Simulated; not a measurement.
# How the lattice of Na takes up heat

Sodium (Na), cubic, space group Im3̄m (No. 229), a = 4.052 Å. The phonons behind the curve were computed with LDA from force constants that density-functional perturbation theory gave on 4 × 4 × 4 wavevectors, at the computed lattice constants.

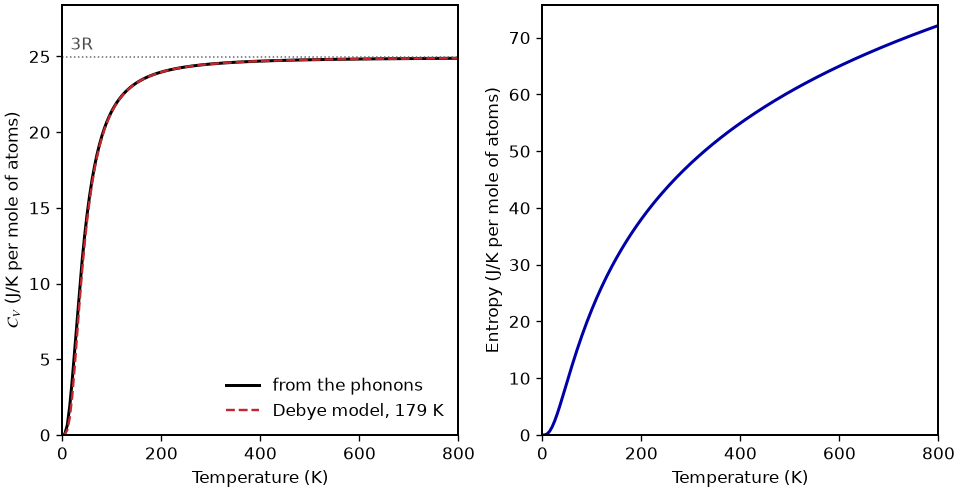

At 300 K the heat capacity is 24.5 J/K per mole of atoms, 98 % of the classical 3R = 24.9. Half of 3R is reached at 43 K and 90 % at 121 K. The highest phonon frequency is 139 cm⁻¹, which corresponds to 199 K: far below that temperature the stiffest modes are hardly excited. The dashed line is a Debye model with 179 K, taken from the second moment of the spectrum. It departs most near 25 K, where it is 1.1 J/K lower than the sum over the computed modes. The vibrational entropy at 300 K is 47.9 J/K per mole of atoms. The calculation is harmonic and at constant volume, so a measured heat capacity at constant pressure lies somewhat higher at high temperature.

Run time: 2.4 min on 4 threads of Arm Neoverse V1, shared host (DFPT phonons, LDA, Na, 1 atom, k-mesh 20×20×20, cutoff 420 eV, q-mesh 4×4×4).
